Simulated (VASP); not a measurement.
## Single-point calculation of Mo₆₃W (part 1 of 5)

- system: Mo₆₃W (defect cell, 64 atoms in the cell)
- method: Kohn-Sham DFT of a periodic cell, PBE, VASP PAW PBE potentials, recommended, no spin polarisation (VASP 6.6.1)

The structure derives from a Materials Project entry. It belongs to a series of runs on one base structure; here: grid = ENCUT=400 dk=0.35 cell=4x4x4 ISMEAR=1 SIGMA=0.1 LREAL=Auto EDIFF=1e-06.

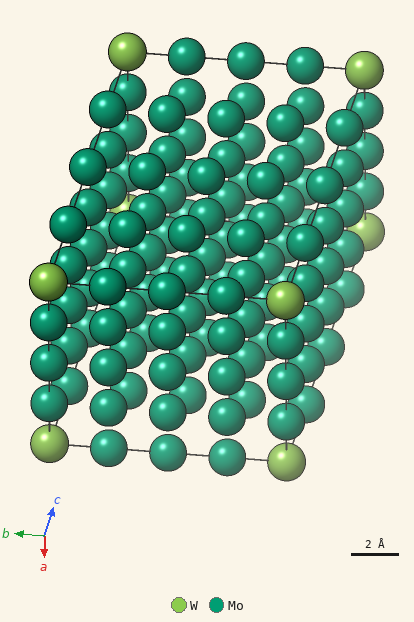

**Figure 1.** The input geometry (spheres-only view of the cell of the calculation, seen at an oblique angle).

INCAR
```
PREC = Accurate
ENCUT = 400
EDIFF = 1E-6
ISMEAR = 1
SIGMA = 0.1
LREAL = Auto
LASPH = T
NELM = 120
ALGO = Fast
ISIF = 2
LWAVE = F
LCHARG = F
GGA = PE
NBANDS = 512
NCORE = 1
KPAR = 2
```

KPOINTS
```
regular mesh
0
Gamma
  3 3 3
```

POSCAR
```
Mo63W
1.0
   -6.3352358876      6.3352358876      6.3352358876
    6.3352358876     -6.3352358876      6.3352358876
    6.3352358876      6.3352358876     -6.3352358876
W Mo
1 63
Direct
    0.0000000000      0.0000000000      0.0000000000
    0.0000000000      0.0000000000      0.2500000000
    0.0000000000      0.0000000000      0.5000000000
    0.0000000000      0.0000000000      0.7500000000
    0.0000000000      0.2500000000      0.0000000000
    0.0000000000      0.2500000000      0.2500000000
    0.0000000000      0.2500000000      0.5000000000
    0.0000000000      0.2500000000      0.7500000000
    0.0000000000      0.5000000000      0.0000000000
    0.0000000000      0.5000000000      0.2500000000
    0.0000000000      0.5000000000      0.5000000000
    0.0000000000      0.5000000000      0.7500000000
    0.0000000000      0.7500000000      0.0000000000
    0.0000000000      0.7500000000      0.2500000000
    0.0000000000      0.7500000000      0.5000000000
    0.0000000000      0.7500000000      0.7500000000
    0.2500000000      0.0000000000      0.0000000000
    0.2500000000      0.0000000000      0.2500000000
    0.2500000000      0.0000000000      0.5000000000
    0.2500000000      0.0000000000      0.7500000000
    0.2500000000      0.2500000000      0.0000000000
    0.2500000000      0.2500000000      0.2500000000
    0.2500000000      0.2500000000      0.5000000000
    0.2500000000      0.2500000000      0.7500000000
    0.2500000000      0.5000000000      0.0000000000
    0.2500000000      0.5000000000      0.2500000000
    0.2500000000      0.5000000000      0.5000000000
    0.2500000000      0.5000000000      0.7500000000
    0.2500000000      0.7500000000      0.0000000000
    0.2500000000      0.7500000000      0.2500000000
    0.2500000000      0.7500000000      0.5000000000
    0.2500000000      0.7500000000      0.7500000000
    0.5000000000      0.0000000000      0.0000000000
    0.5000000000      0.0000000000      0.2500000000
    0.5000000000      0.0000000000      0.5000000000
    0.5000000000      0.0000000000      0.7500000000
    0.5000000000      0.2500000000      0.0000000000
    0.5000000000      0.2500000000      0.2500000000
    0.5000000000      0.2500000000      0.5000000000
    0.5000000000      0.2500000000      0.7500000000
    0.5000000000      0.5000000000      0.0000000000
    0.5000000000      0.5000000000      0.2500000000
    0.5000000000      0.5000000000      0.5000000000
    0.5000000000      0.5000000000      0.7500000000
    0.5000000000      0.7500000000      0.0000000000
    0.5000000000      0.7500000000      0.2500000000
    0.5000000000      0.7500000000      0.5000000000
    0.5000000000      0.7500000000      0.7500000000
    0.7500000000      0.0000000000      0.0000000000
    0.7500000000      0.0000000000      0.2500000000
    0.7500000000      0.0000000000      0.5000000000
    0.7500000000      0.0000000000      0.7500000000
    0.7500000000      0.2500000000      0.0000000000
    0.7500000000      0.2500000000      0.2500000000
    0.7500000000      0.2500000000      0.5000000000
    0.7500000000      0.2500000000      0.7500000000
    0.7500000000      0.5000000000      0.0000000000
    0.7500000000      0.5000000000      0.2500000000
    0.7500000000      0.5000000000      0.5000000000
    0.7500000000      0.5000000000      0.7500000000
    0.7500000000      0.7500000000      0.0000000000
    0.7500000000      0.7500000000      0.2500000000
    0.7500000000      0.7500000000      0.5000000000
    0.7500000000      0.7500000000      0.7500000000
```

Machine: 4 threads of Intel Xeon (Sapphire Rapids), 192 GiB of memory available, shared host.

Launch command:
```bash
cat potpaw_PBE.64/W_sv/POTCAR potpaw_PBE.64/Mo_sv/POTCAR > POTCAR
mpirun -np 4 vasp_std > vasp.out
```

OSZICAR
```
N       E                     dE             d eps       ncg     rms          rms(c)
DAV:   1     0.107998213962E+05    0.10800E+05   -0.48713E+05  4152   0.153E+03
DAV:   2    -0.138813173145E+03   -0.10939E+05   -0.10691E+05  4256   0.543E+02
DAV:   3    -0.719130367712E+03   -0.58032E+03   -0.55742E+03  5536   0.108E+02
DAV:   4    -0.743994671177E+03   -0.24864E+02   -0.24113E+02  4976   0.160E+01
DAV:   5    -0.744908780438E+03   -0.91411E+00   -0.89705E+00  5120   0.274E+00    0.114E+02
RMM:   6    -0.707488104777E+03    0.37421E+02   -0.77222E+01  4110   0.152E+01    0.348E+01
RMM:   7    -0.702557116892E+03    0.49310E+01   -0.40939E+01  4384   0.876E+00    0.101E+01
RMM:   8    -0.702709253751E+03   -0.15214E+00   -0.42304E+00  5009   0.271E+00    0.350E+00
RMM:   9    -0.702721766674E+03   -0.12513E-01   -0.11640E+00  5227   0.104E+00    0.102E+00
RMM:  10    -0.702738842361E+03   -0.17076E-01   -0.25586E-01  5681   0.450E-01    0.284E-01
RMM:  11    -0.702743453947E+03   -0.46116E-02   -0.53659E-02  5939   0.186E-01    0.209E-01
RMM:  12    -0.702743870734E+03   -0.41679E-03   -0.13340E-02  5418   0.974E-02    0.962E-02
RMM:  13    -0.702744214551E+03   -0.34382E-03   -0.48244E-03  5605   0.553E-02    0.424E-02
RMM:  14    -0.702744348992E+03   -0.13444E-03   -0.16862E-03  5992   0.258E-02    0.221E-02
RMM:  15    -0.702744412121E+03   -0.63129E-04   -0.73350E-04  5796   0.127E-02    0.122E-02
RMM:  16    -0.702744430653E+03   -0.18532E-04   -0.26184E-04  4756   0.659E-03    0.457E-03
RMM:  17    -0.702744442506E+03   -0.11853E-04   -0.13292E-04  3916   0.403E-03    0.249E-03
RMM:  18    -0.702744449857E+03   -0.73515E-05   -0.52299E-05  3317   0.216E-03    0.660E-04
RMM:  19    -0.702744453123E+03   -0.32658E-05   -0.29241E-05  2963   0.124E-03    0.374E-04
RMM:  20    -0.702744454010E+03   -0.88668E-06   -0.10679E-05  2202   0.775E-04    0.256E-04
RMM:  21    -0.702744454724E+03   -0.71444E-06   -0.68347E-06  1717   0.552E-04
   1 F= -.70274445E+03 E0= -.70273444E+03  d E =-.300385E-01
```

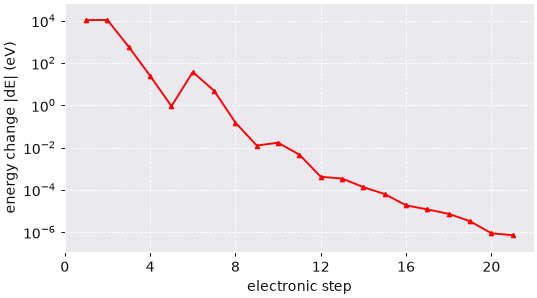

**Figure 2.** Convergence of the self-consistent field: energy change |dE| against the electronic step. It takes 21 electronic steps. The density is held fixed in the first few steps, and dE rises again when its update begins.

Parts of OUTCAR
```
PREC = Accurate
   ENCUT = 400
   EDIFF = 1E-6
   ISMEAR = 1
   LREAL = Auto
   LASPH = T
   NELM = 120
   ISIF = 2
   GGA = PE

 Found      4 irreducible k-points:

 Following reciprocal coordinates:
            Coordinates               Weight
  0.000000  0.000000  0.000000      1.000000
  0.333333  0.000000  0.000000     12.000000
  0.333333  0.333333  0.000000      8.000000
 -0.333333  0.333333  0.333333      6.000000
   k-points           NKPTS =      4   k-points in BZ     NKDIM =      4   number of bands    NBANDS=    512
   number of dos      NEDOS =    301   number of ions     NIONS =     64
   total plane-waves  NPLWV = 373248
   dimension x,y,z NGX =    72 NGY =   72 NGZ =   72
   dimension x,y,z NGXF=   144 NGYF=  144 NGZF=  144
   ions per type =               1  63
   NGX,Y,Z   is equivalent  to a cutoff of  10.91, 10.91, 10.91 a.u.
   NGXF,Y,Z  is equivalent  to a cutoff of  21.82, 21.82, 21.82 a.u.
 SYSTEM =  unknown system
   PREC   = accura    normal or accurate (medium, high low for compatibility)
   ISTART =      0    job   : 0-new  1-cont  2-samecut
   ICHARG =      2    charge: 1-file 2-atom 10-const
   ISPIN  =      1    spin polarized calculation?
   LNONCOLLINEAR =      F non collinear calculations
   LSORBIT =      F    spin-orbit coupling
   LASPH  =      T    aspherical Exc in radial PAW
   ENCUT  =  400.0 eV  29.40 Ry    5.42 a.u.  17.89 17.89 17.89*2*pi/ulx,y,z
   NELM   =    120;   NELMIN=  2; NELMDL= -5     # of ELM steps
   EDIFF  = 0.1E-05   stopping-criterion for ELM
   LREAL  =      T    real-space projection
   EDIFFG = 0.1E-04   stopping-criterion for IOM
   NSW    =      0    number of steps for IOM
   IBRION =     -1    ionic relax: 0-MD 1-quasi-New 2-CG
   NFREE  =      0    steps in history (QN), initial steepest desc. (CG)
   ISIF   =      2    stress and relaxation
   ISYM   =      2    0-nonsym 1-usesym 2-fastsym
   POTIM  = 0.5000    time-step for ionic-motion
   TEBEG  =    0.0;   TEEND  =   0.0 temperature during run
   PSTRESS=    0.0 pullay stress
   NELECT =     896.0000    total number of electrons
   NUPDOWN=      -1.0000    fix difference up-down
   EMIN   =  10.00;   EMAX   =-10.00  energy-range for DOS
   EFERMI =   0.00;   METHOD = LEGACY
   ISMEAR =     1;   SIGMA  =   0.10  broadening in eV -4-tet -1-fermi 0-gaus
   EFERMI_NEDOS =   21; number of points for ismear=-14 and -15
   IALGO  =     68    algorithm
   IMIX   =      4    mixing-type and parameters
     AMIX     =   0.40;   BMIX     =  1.00
     AMIX_MAG =   1.60;   BMIX_MAG =  1.00
  volume/ion in A,a.u.               =      15.89       107.24
  Fermi-wavevector in a.u.,A,eV,Ry     =   1.569380  2.965698 33.510508  2.462953
  Thomas-Fermi vector in A             =   2.671271
   LORBIT       =      0    0 simple, 1 ext, 2 COOP (PROOUT), +10 PAW based schemes
   GGA     = PE    functional components
   LHFCALC =     F    Hartree Fock is set to
   AEXX    =    0.0000 exact exchange contribution
   IVDW    =     0    specifies the selected vdW correction
   LEPSILON=     F    determine dielectric tensor
   LRPA    =     F    only Hartree local field effects (RPA)
 non-spin polarized calculation
 RMM-DIIS sequential band-by-band and
 Methfessel and Paxton  Order N= 1 SIGMA  =   0.10
  energy-cutoff  :      400.00
  volume of cell :     1017.06
 maximum number of plane-waves:     18533
   NGX = 35   NGY = 35   NGZ = 35

 number of electron     896.0000327 magnetization

 Free energy of the ion-electron system (eV)
  ---------------------------------------------------
  ext. energy  EPLUGINS =         0.00000000
  ---------------------------------------------------
  free energy    TOTEN  =      -702.74445472 eV

  energy without entropy =     -702.71441626  energy(sigma->0) =     -702.73444190

 E-fermi :  12.2714     XC(G=0): -13.3024     alpha+bet :-19.6377

 val. band max:       12.2574125453   @ k =   0.3333   0.0000   0.0000
 cond. band min:      12.3182290792   @ k =   0.3333   0.0000   0.0000
 fundamental gap:      0.0608165339
 Fermi energy:        12.2714274044

 k-point     1 :       0.0000    0.0000    0.0000
  band No.  band energies     occupation
      1     -61.7555      2.00000
      2     -48.9536      2.00000
      3     -48.8367      2.00000
      4     -48.8367      2.00000
      5     -48.8346      2.00000
      6     -48.8346      2.00000
      7     -48.8346      2.00000
      8     -48.8343      2.00000
      9     -48.8343      2.00000
     10     -48.8343      2.00000
     11     -48.8333      2.00000
     12     -48.8333      2.00000
     13     -48.8333      2.00000
     14     -48.8059      2.00000
     15     -48.7332      2.00000
     16     -48.7332      2.00000
     17     -48.7303      2.00000
     18     -48.7269      2.00000
     19     -48.7269      2.00000
     20     -48.7269      2.00000
     21     -48.7153      2.00000
     22     -48.7153      2.00000
     23     -48.7153      2.00000
     24     -48.7147      2.00000
     25     -48.7147      2.00000
     26     -48.7104      2.00000
     27     -48.7102      2.00000
     28     -48.7102      2.00000
     29     -48.7102      2.00000
     30     -48.7097      2.00000
     31     -48.7097      2.00000
     32     -48.7097      2.00000
     33     -48.7097      2.00000
     34     -48.7097      2.00000
     35     -48.7095      2.00000
     36     -48.7095      2.00000
     37     -48.7095      2.00000
     38     -48.7092      2.00000
     39     -48.7092      2.00000
     40     -48.7088      2.00000
     41     -48.7088      2.00000
     42     -48.7088      2.00000
     43     -48.7057      2.00000
     44     -48.7057      2.00000
     45     -48.7057      2.00000
     46     -48.7017      2.00000
     47     -48.6993      2.00000
     48     -48.6993      2.00000
     49     -48.6993      2.00000
     50     -48.6924      2.00000
     51     -48.6844      2.00000
     52     -48.6398      2.00000
     53     -48.6245      2.00000
     54     -48.6245      2.00000
     55     -48.6223      2.00000
     56     -48.6223      2.00000
     57     -48.6223      2.00000
     58     -48.6214      2.00000
     59     -48.6214      2.00000
     60     -48.6214      2.00000
     61     -48.6210      2.00000
     62     -48.6210      2.00000
     63     -48.6210      2.00000
     64     -48.5369      2.00000
     65     -26.0125      2.00000
     66     -26.0125      2.00000
     67     -26.0125      2.00000
     68     -23.5926      2.00000
     69     -23.5926      2.00000
     70     -23.5926      2.00000
     71     -23.5730      2.00000
     72     -23.5730      2.00000
     73     -23.5730      2.00000
     74     -23.3918      2.00000
     75     -23.3918      2.00000
     76     -23.3908      2.00000
     77     -23.3908      2.00000
     78     -23.3908      2.00000
     79     -23.3904      2.00000
     80     -23.3901      2.00000
     81     -23.3901      2.00000
     82     -23.3901      2.00000
     83     -23.3794      2.00000
     84     -23.3794      2.00000
     85     -23.3794      2.00000
     86     -23.3551      2.00000
     87     -23.3538      2.00000
     88     -23.3538      2.00000
     89     -23.3538      2.00000
     90     -23.3526      2.00000
     91     -23.3526      2.00000
     92     -23.3526      2.00000
     93     -23.3517      2.00000
     94     -23.3517      2.00000
     95     -23.3517      2.00000
     96     -23.3516      2.00000
     97     -23.3516      2.00000
     98     -23.3515      2.00000
     99     -23.3515      2.00000
    100     -23.3515      2.00000
    101     -23.3515      2.00000
    102     -23.3515      2.00000
    103     -23.3514      2.00000
    104     -23.3514      2.00000
    105     -23.3514      2.00000
    106     -23.3501      2.00000
    107     -23.2370      2.00000
    108     -23.2370      2.00000
    109     -23.2370      2.00000
    110     -23.1574      2.00000
    111     -23.1574      2.00000
    112     -23.1574      2.00000
    113     -22.9742      2.00000
    114     -22.9736      2.00000
    115     -22.9736      2.00000
    116     -22.9736      2.00000
    117     -22.9733      2.00000
    118     -22.9733      2.00000
    119     -22.9532      2.00000
    120     -22.9502      2.00000
    121     -22.9502      2.00000
    122     -22.9502      2.00000
    123     -22.9500      2.00000
    124     -22.9500      2.00000
    125     -22.9500      2.00000
    126     -22.9499      2.00000
    127     -22.9499      2.00000
    128     -22.9445      2.00000
    129     -22.9445      2.00000
    130     -22.9445      2.00000
    131     -22.9400      2.00000
    132     -22.9400      2.00000
    133     -22.9400      2.00000
    134     -22.9396      2.00000
    135     -22.9396      2.00000
    136     -22.9396      2.00000
    137     -22.9388      2.00000
    138     -22.9388      2.00000
    139     -22.9388      2.00000
    140     -22.9387      2.00000
    141     -22.9386      2.00000
    142     -22.9386      2.00000
    143     -22.9328      2.00000
    144     -22.9328      2.00000
    145     -22.9328      2.00000
    146     -22.8831      2.00000
    147     -22.8831      2.00000
    148     -22.8831      2.00000
    149     -22.8319      2.00000
    150     -22.8319      2.00000
    151     -22.8277      2.00000
    152     -22.8277      2.00000
    153     -22.8277      2.00000
    154     -22.8274      2.00000
    155     -22.8274      2.00000
    156     -22.8274      2.00000
    157     -22.8262      2.00000
    158     -22.8254      2.00000
    159     -22.8246      2.00000
    160     -22.8246      2.00000
    161     -22.8246      2.00000
    162     -22.8234      2.00000
    163     -22.8234      2.00000
    164     -22.8234      2.00000
    165     -22.8219      2.00000
    166     -22.8219      2.00000
    167     -22.8219      2.00000
    168     -22.8219      2.00000
    169     -22.8219      2.00000
    170     -22.7731      2.00000
    171     -22.7731      2.00000
    172     -22.7731      2.00000
    173     -22.7421      2.00000
    174     -22.7410      2.00000
    175     -22.7410      2.00000
    176     -22.7410      2.00000
    177     -22.7408      2.00000
    178     -22.7408      2.00000
    179     -22.7402      2.00000
    180     -22.7402      2.00000
    181     -22.7402      2.00000
    182     -22.7276      2.00000
    183     -22.7276      2.00000
    184     -22.7276      2.00000
    185     -22.7162      2.00000
    186     -22.7162      2.00000
    187     -22.7162      2.00000
    188     -22.7116      2.00000
    189     -22.7116      2.00000
    190     -22.7116      2.00000
    191     -22.7112      2.00000
    192     -22.7112      2.00000
    193     -22.7112      2.00000
    194     -22.6948      2.00000
    195     -22.6948      2.00000
    196     -22.6948      2.00000
    197     -22.6851      2.00000
    198     -22.6851      2.00000
    199     -22.6847      2.00000
    200     -22.5371      2.00000
    201     -22.5371      2.00000
    202     -22.5371      2.00000
    203     -22.4793      2.00000
    204     -22.4793      2.00000
    205     -22.4793      2.00000
    206     -22.4793      2.00000
    207     -22.4793      2.00000
    208     -22.4793      2.00000
    209     -22.4785      2.00000
    210     -22.4784      2.00000
    211     -22.4784      2.00000
    212     -22.4463      2.00000
```

Time and hardware: the PBE single point behind this (64 atoms in its input) took 21 min of wall time on 4 MPI ranks of Intel Xeon Platinum 8488C (Sapphire Rapids). The machine was shared with other jobs, which can slow a run.
